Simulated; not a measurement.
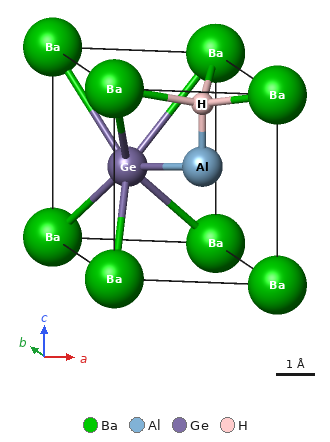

*The input geometry (ball-and-stick view of the cell of the calculation, seen slightly off an axis).*

**BaAlGeH: single-point calculation**

The run: single-point calculation of BaAlGeH (P3m1, 4 atoms in the cell). Method and program: DFT PBE, scalar-relativistic, plane waves, PAW, spin-polarised.

The structure derives from an entry of the Crystallography Open Database. It belongs to a series of runs on one base structure; here: input drawn at random. Figures and captions count atoms from 1; the log counts them from 0 in places.

The input:
```yaml
crystal:
  lattice:
    - [4.3448392139, 0.0, 0.0]
    - [-2.172419607, 3.7627411346, 0.0]
    - [0.0, 0.0, 5.21606]
  atoms:
    - { symbol: Ba, position: [0.0, 0.0, 0.0] }
    - { symbol: Al, position: [0.6666666667, 0.3333333333, 0.5395] }
    - { symbol: Ge, position: [0.3333333333, 0.6666666667, 0.4551] }
    - { symbol: H, position: [0.6666666667, 0.3333333333, 0.8703] }
basis:
  ecutwfc: 420
kpoints:
  mp_grid: { kspacing: 0.8 }
hamiltonian:
  xc: pbe
scf:
  occupations: { method: gaussian, width: 0.1 }
output:
  forces: true
  stress: true
  eigenvalues: true
magnetization:
  spin_polarized: true
  initial_magnetization: 2.0
```

Machine: 1 thread of an x86-64 CPU, shared host.

Run as:
```bash
dft run input.yaml --threads 1 --pin off --max-ram 1331MiB --backend cpu --events-out ev --progress --plain --runs-dir out
```

Output:
```
Engine: dft, x86_64-unknown-linux-gnu
Pseudopotentials: kind: paw
Pseudopotential: Ba, paw, valence charge 10, recommended cutoff 420 eV (normal), Ba.paw
Pseudopotential: Al, paw, valence charge 3, recommended cutoff 420 eV (normal), Al.paw
Pseudopotential: Ge, paw, valence charge 14, recommended cutoff 420 eV (normal), Ge.paw
Pseudopotential: H, paw, valence charge 1, recommended cutoff 420 eV (normal), H.paw
Functional definition: PBE
  parameter kappa = 0.804
  parameter beta = 0.06672455060314922
  exchange = pbe_x(kappa = kappa, mu = beta*pi^2/3)
  correlation = pbe_c(beta = beta)
Crystal: 4 atoms, lattice volume = 85.275 Å³
Basis set: ecut = 420 eV, 1691 PW (Γ), exchange–correlation on 60×60×72 points (8 copies of the dense FFT grid, shifted against one another)
Bands: 19, of which v1, the nominal top of the filled ones, is band 14 counted from 1 (13 counted from 0)
Symmetry: 6 space group operations
Space group: P3m1 (ITA 156), of the structure as read, at distance tolerance 4.4e-5 Å
Magnetic group: BNS 156.49 (UNI 1279), of the structure as read, at distance tolerance 4.4e-5 Å
k-points: 6 of 18 (time reversal used)
Non-local potential: Ba, projectors of the file, l = 0: 3, l = 1: 2, l = 2: 2, l = 3: 2
Non-local potential: Al, projectors of the file, l = 0: 2, l = 1: 2, l = 2: 1
Non-local potential: Ge, projectors of the file, l = 0: 2, l = 1: 2, l = 2: 3, l = 3: 1
Non-local potential: H, projectors of the file, l = 0: 2, l = 1: 1
PAW form: soft (Blöchl's): semilocal exchange-correlation on the pseudo side does not see the compensation charge
PAW one-centre angular grid: Ba, 194 points (default); XC on 64 Gauss nodes
PAW one-centre angular grid: Al, 110 points (default); XC on 64 Gauss nodes
PAW one-centre angular grid: Ge, 590 points (default); XC on 64 Gauss nodes
PAW one-centre angular grid: H, 110 points (default); XC on 64 Gauss nodes
Initial density: superposition of atomic densities (chi_scale 0.1, normalization cell, long waves kept (reshape's long-wave potential 0.04 eV rms))
Starting moments: Σ|m| = 2 μB on 4 of 4 sites
Initial wavefunctions: pseudopotential atomic-orbital guess
Functional: x = pbe(κ = 0.804, μ = 0.2195149727645171), c = pbe(β = 0.06672455060314922)
SCF iter   1: F=—  HF=-10798.666570 eV  |F-HF|=—  |Δ(HF+E_count)|=         —  Δρ=4.04e-2 (↑4.04e-2 ↓2.90e-2)  dr2=2.75e0  dr2_m=5.53e-1  M=2.000 μB ∫|m|=2.000 μB  β_m=1.00  ethr=3.10e-3  ⟨swp⟩=8.4  Hψ=1487  notcnv=0
preconditioner: auto → Kerker (q_TF=auto, 2.266 Å⁻¹)  [metal: Δε(μ)=0.079 eV  Ē_g=10.780 eV  σ=0.100 eV  W_gap=0.42  n_scr=20 (ndim 8)  ℏωp=16.1 eV  f_vac=0.000  D(μ)=2.67/eV (n_scr^D=20)]
spin=Collinear: Kerker preconditioning applied to the charge; magnetization (m = ρ↑ − ρ↓) channel mixes plain (no charge-response kernel on spin).
SCF iter   2: F=—  HF=-10799.718586 eV  |F-HF|=—  |Δ(HF+E_count)|=         —  Δρ=2.14e-2 (↑2.02e-2 ↓2.14e-2)  dr2=1.20e0  dr2_m=1.21e-1  M=0.022 μB ∫|m|=0.116 μB  β_m=0.30  ethr=3.10e-3  ⟨swp⟩=2.7  Hψ=509  notcnv=0  defer=8
Mixer restart at iter 2: flushing history
preconditioner: auto → Resta (q_TF=auto, 2.266 Å⁻¹)  ε∞=3.4  [insulator: Δε(μ)=0.184 eV  Ē_g=10.451 eV  σ=0.100 eV  W_gap=0.81  n_scr=20 (ndim 8)  ℏωp=16.1 eV  f_vac=0.000  D(μ)=0.54/eV (n_scr^D=0)  ε∞_Penn≈3.4]
spin=Collinear: Resta preconditioning applied to the charge; magnetization (m = ρ↑ − ρ↓) channel mixes plain (no charge-response kernel on spin).
SCF iter   3: F=—  HF=-10799.719802 eV  |F-HF|=—  |Δ(HF+E_count)|=   1.22e-3  Δρ=1.50e-2 (↑1.39e-2 ↓1.50e-2)  dr2=5.41e-1  dr2_m=6.14e-2  M=0.000 μB ∫|m|=0.082 μB  β_m=0.30  ethr=3.10e-3  ⟨swp⟩=2.1  Hψ=312  notcnv=0  defer=8
SCF iter   4: F=—  HF=-10799.681431 eV  |F-HF|=—  |Δ(HF+E_count)|=   3.84e-2  Δρ=7.18e-3 (↑6.62e-3 ↓7.18e-3)  dr2=3.76e-2  dr2_m=2.95e-2  M=0.000 μB ∫|m|=0.064 μB  β_m=0.30  ethr=1.93e-3  ⟨swp⟩=3.2  Hψ=458  notcnv=0  defer=9
SCF iter   5: F=—  HF=-10799.736635 eV  |F-HF|=—  |Δ(HF+E_count)|=   5.52e-2  Δρ=4.47e-3 (↑4.47e-3 ↓4.47e-3)  dr2=5.38e-3  dr2_m=1.43e-2  M=0.000 μB ∫|m|=0.050 μB  β_m=0.30  ethr=1.34e-4  ⟨swp⟩=2.2  Hψ=401  notcnv=0  defer=9
SCF iter   6: F=—  HF=-10799.764704 eV  |F-HF|=—  |Δ(HF+E_count)|=   2.81e-2  Δρ=3.05e-3 (↑3.05e-3 ↓3.00e-3)  dr2=7.60e-4  dr2_m=6.98e-3  M=0.000 μB ∫|m|=0.039 μB  β_m=0.30  ethr=1.92e-5  ⟨swp⟩=2.2  Hψ=282  notcnv=0  defer=9
SCF iter   7: F=—  HF=-10799.778618 eV  |F-HF|=—  |Δ(HF+E_count)|=   1.39e-2  Δρ=2.11e-3 (↑2.10e-3 ↓2.11e-3)  dr2=1.84e-4  dr2_m=3.42e-3  M=0.000 μB ∫|m|=0.030 μB  β_m=0.30  ethr=2.71e-6  ⟨swp⟩=2.0  Hψ=373  notcnv=0  defer=9
SCF iter   8: F=—  HF=-10799.785769 eV  |F-HF|=—  |Δ(HF+E_count)|=   7.15e-3  Δρ=1.47e-3 (↑1.46e-3 ↓1.47e-3)  dr2=1.19e-5  dr2_m=1.68e-3  M=0.000 μB ∫|m|=0.024 μB  β_m=0.30  ethr=6.57e-7  ⟨swp⟩=2.0  Hψ=313  notcnv=0  defer=9
Mixer restart at iter 8: flushing history
spin-set hold released at iteration 8 (site moments contracting): the magnetisation degrees of freedom join the quasi-Newton model from the next iteration; the mixer history was flushed
SCF iter   9: F=—  HF=-10799.789327 eV  |F-HF|=—  |Δ(HF+E_count)|=   3.56e-3  Δρ=1.03e-3 (↑1.02e-3 ↓1.03e-3)  dr2=6.52e-6  dr2_m=8.25e-4  M=0.000 μB ∫|m|=0.019 μB  β_m=0.64  ethr=4.27e-8  ⟨swp⟩=2.3  Hψ=398  notcnv=0  defer=9
SCF iter  10: F=—  HF=-10799.793034 eV  |F-HF|=—  |Δ(HF+E_count)|=   3.71e-3  Δρ=7.71e-5 (↑7.71e-5 ↓7.51e-5)  dr2=8.14e-7  dr2_m=4.36e-6  M=0.000 μB ∫|m|=0.004 μB  β_m=0.73  ethr=2.33e-8  ⟨swp⟩=3.0  Hψ=473  notcnv=0  defer=9
SCF iter  11: F=—  HF=-10799.793089 eV  |F-HF|=—  |Δ(HF+E_count)|=   5.50e-5  Δρ=3.94e-5 (↑3.85e-5 ↓3.94e-5)  dr2=2.76e-7  dr2_m=1.11e-6  M=0.000 μB ∫|m|=0.002 μB  β_m=0.83  ethr=2.91e-9  ⟨swp⟩=3.0  Hψ=396  notcnv=0  defer=10
SCF iter  12: F=—  HF=-10799.793096 eV  |F-HF|=—  |Δ(HF+E_count)|=   6.38e-6  Δρ=1.42e-5 (↑1.42e-5 ↓1.41e-5)  dr2=9.43e-8  dr2_m=1.33e-7  M=0.000 μB ∫|m|=0.001 μB  β_m=0.82  ethr=3.57e-10  ⟨swp⟩=11.1  Hψ=1479  notcnv=0
SCF iter  13: F=—  HF=-10799.793096 eV  |F-HF|=—  |Δ(HF+E_count)|=   7.12e-7  Δρ=3.02e-6 (↑3.00e-6 ↓3.02e-6)  dr2=6.48e-10  dr2_m=6.98e-9  M=0.000 μB ∫|m|=0.000 μB  β_m=0.91  ethr=3.37e-10  ⟨swp⟩=6.3  Hψ=1010  notcnv=0
SCF iter  14: F=—  HF=-10799.793096 eV  |F-HF|=—  |Δ(HF+E_count)|=   3.17e-8  Δρ=4.82e-7 (↑4.82e-7 ↓4.28e-7)  dr2=2.91e-11  dr2_m=1.58e-10  M=0.000 μB ∫|m|=0.000 μB  β_m=0.96  ethr=2.31e-12  ⟨swp⟩=4.0  Hψ=637  notcnv=0
SCF iter  15: F=-10799.793096 eV  HF=-10799.793096 eV  |F-HF|=1.09e-11  |Δ(HF+E_count)|=  7.97e-10  Δρ=9.97e-8 (↑7.71e-8 ↓9.97e-8)  dr2=5.05e-12  dr2_m=5.65e-12  M=0.000 μB ∫|m|=0.000 μB  ethr=1.00e-12  ⟨swp⟩=3.0  Hψ=485  notcnv=0
SCF 1 converged in 15 iterations: F = -10799.793096 eV  dr2 = 5.05e-12
  greatest PAW one-centre occupation: 0.998 electrons in one spin orbital (limit 2), on the Ge atom at site 2 (counted from 0), in its partial waves of l = 2
```

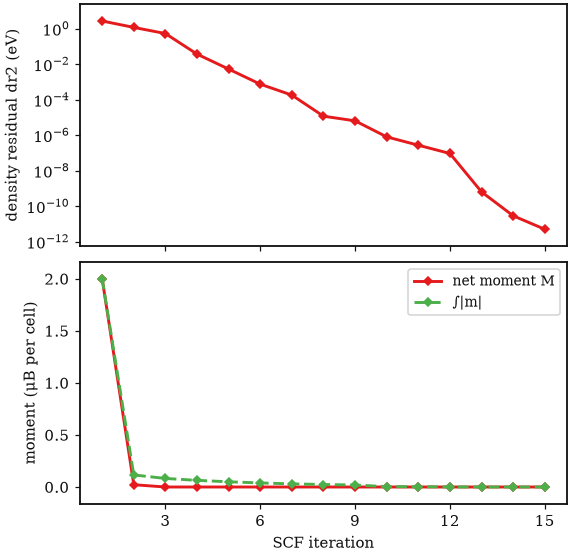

*Convergence of the self-consistent field: density residual dr2 and magnetic moment against the SCF iteration.*

The residual falls at every step. The net moment goes from 2.0 to 0.0 μB per cell, and ∫|m| falls to zero.

```
WARN: the starting moments were not kept: the SCF closed with an absolute magnetisation of 5.9e-6 μB, where they sum to 2 μB in size (4 sites). That is at most 0.1 of that sum. Measured as dr2_m measures the in/out step, that magnetisation stands 2.0e-12 eV from none, at or under the dr2_threshold of 1.0e-7 eV: it is no larger than a step whose dr2_m would equal this threshold. The system may hold no moment; this SCF shows only that its start led to no more than that. To try another start: raise the starting moments (crystal.atoms[].spin, magnetization.per_species, magnetization.initial_magnetization, or on a non-collinear deck that types none of these the spinor_matrix: blocks that start its atoms; where the total moment is fixed, keep their sum and leave initial_magnetization as it is; typed ones take the place of any that the run laid by itself, positive ones on a crystal's lanthanoids without a Hubbard term where scf.initial_density.shell_occupations: [] is typed) or, if the notice of its spin-set hold's release reads "site moments contracting" or "site moments show no strong build", lengthen the hold (scf.mixing.spin_hold: { on: { confirm: 4 } }). Each may lead to a state that holds a moment. A second SCF, from the converged charge density, with the starting moments and any scf.initial_density.shell_occupations laid on it anew, would have followed, and was not run: the deck does not ask for one (magnetization.retry_lost_moments is false, the default). To let it run, set magnetization.retry_lost_moments: true and run the deck again, where that key's refused combinations let it; where memory then withholds it, that run's warning says so.
SCF converged after 15 iterations
Magnetization: 0.0000 μB (14.0000 up, 14.0000 down)
Absolute magnetization: 0.0000 μB (∫|ρ↑−ρ↓|, with the PAW one-centre terms)
Spin contamination: 0.0000 ħ² per cell (⟨S²⟩ above its minimum at these occupations)
Per-site moments (μB) at R_I (Å): [(-6.742503542129025e-8, 1.0717243736991282), (6.154545435108128e-8, 0.7117574673000001), (-2.0109075661890797e-7, 1.0505679267440153), (-3.3995149377450277e-7, 0.7117574673000001)]
Free energy (F): -10799.793096 eV
Harris-Foulkes:  -10799.793096 eV  (|F-HF|=1.09e-11)
Internal energy: -10799.793096 eV  (E = F + TS)
E sigma→0 (E₀):  -10799.793096 eV
Fermi energy:    8.252085 eV
--- Per-component energies (eV) ---
  E_band       = -182.446551
  E_kinetic    = 317.880690
  E_local      = -2990.057370  (includes V_loc(G=0)·N_el)
  E_nonlocal   = 487.307663
  E_hartree    = 1299.347056
  E_xc         = -293.216995
  E_vxc        = -242.056649  (∫ρ·V_xc dr)
  E_paw        = -7714.161462  (= ΣΔE_a)
  E_vpaw       = -354.214008  (= ΣTr[D̂ρ^β])
  E_aug_tail   = -0.000993  (compensation charges beyond the density's cutoff)
  E_ewald      = -1906.891685
  E_smearing   = -0.000000  (= −TS)
  E_closure    = -0.000000  (closes the sum)
  Σ components = -10799.793096   (vs F -10799.793096, Δ=0.00e0)
--- Forces (eV/Å), atoms counted from 1 ---
  atom   1  Ba     0.00000000     0.00000000     0.03970690
  atom   2  Al    -0.00000000     0.00000000    -0.09262700
  atom   3  Ge     0.00000000    -0.00000000     0.04712103
  atom   4  H      0.00000000     0.00000000     0.00579834
  max |Σ_I F_I| component: 7.41e-7 eV/Å
--- Stress (GPa, compression-positive) ---
        1.227669       0.000000       0.000000
        0.000000       1.227669      -0.000000
        0.000000      -0.000000      -0.179865
  P = ⅓ Tr σ = 0.7585 GPa (7.585 kbar)
--- Band table (eV; the first three rows and the last of 12) ---
  k-point 0 ↑: bands = ["-19.5875", "-15.5280", "-15.5280", "-15.5105", "-15.5060", "-15.5060", "-4.9877", "-4.6150", "-4.6150", "-1.5290", "3.3850", "6.9480", "7.3022", "7.3022", "8.8473", "10.9655", "10.9655", "12.0448", "12.0448"]
  k-point 1 ↑: bands = ["-19.5842", "-15.5280", "-15.5280", "-15.5104", "-15.5061", "-15.5061", "-5.2615", "-4.6068", "-4.6068", "-0.7061", "2.4343", "7.6367", "7.6505", "7.6505", "9.0698", "9.6678", "9.6678", "10.4055", "10.4055"]
  k-point 2 ↑: bands = ["-19.5522", "-15.5283", "-15.5259", "-15.5091", "-15.5068", "-15.5060", "-5.1660", "-4.8786", "-4.7124", "-0.4330", "2.5030", "5.0157", "6.7650", "7.1476", "8.8949", "10.1809", "10.8382", "10.9524", "12.3715"]
  k-point 5 ↓: bands = ["-19.5324", "-15.5272", "-15.5261", "-15.5082", "-15.5068", "-15.5059", "-5.1095", "-4.9853", "-4.9275", "0.1518", "1.8589", "4.6837", "5.4973", "7.2722", "10.8828", "11.4152", "12.2331", "12.6068", "12.6576"]
```

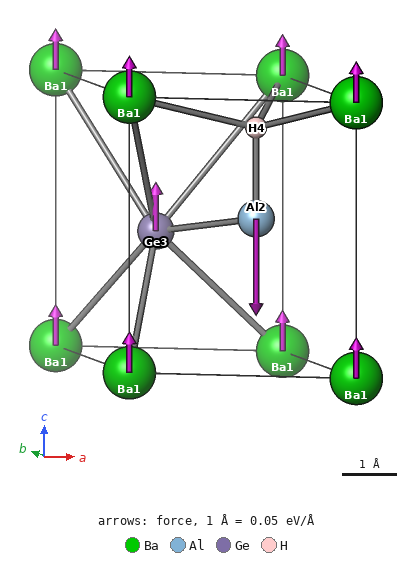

*Forces on the atoms as pink arrows (ball-and-stick view of the cell of the calculation, seen slightly off an axis; atoms are numbered from 1 in the order of the input); the smallest are left out.*

The largest act on Al2 (0.09 eV/Å); Ge3 (0.05 eV/Å); Ba1 (0.04 eV/Å). The geometry is not a stationary point of this energy.

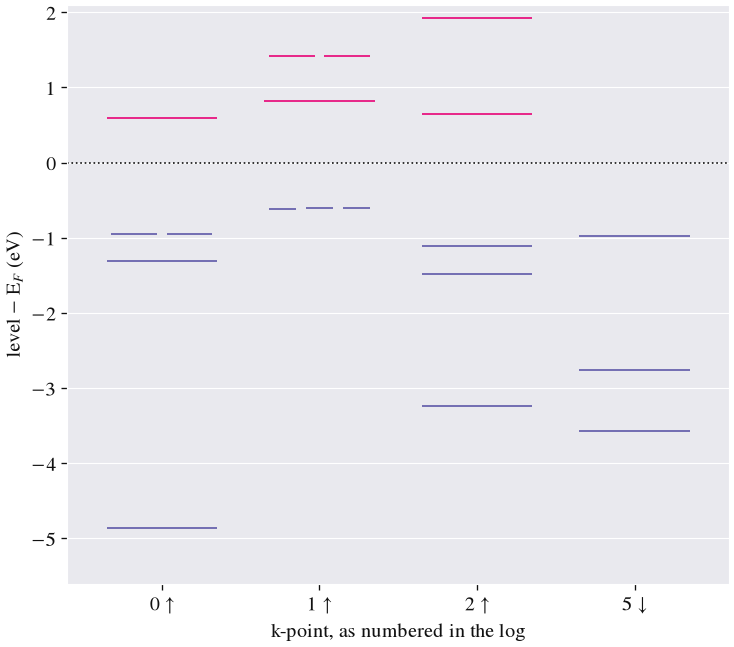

*Kohn–Sham levels near the Fermi level (dotted) at the few k-points that the log prints; levels within 0.02 eV of each other stand side by side.*

Among these points the highest filled and lowest empty levels are 1.20 eV apart, which is the gap on the mesh.

Summary:

```csv
quantity,value
outcome,converged
space group (tolerance 0.01 Å),P3m1 (156)
electrons treated,28
free energy,−10799.7931 eV
Fermi energy,8.252 eV
gap on the k-point mesh,1.20 eV
net moment of the cell,0.00 μB
integrated absolute moment,0.00 μB
pressure,0.76 GPa
largest force (length of the vector),0.093 eV/Å
wall time,9 s
peak memory,0.34 GiB
```

Notes:

Warnings of the run: some starting moments were not kept.
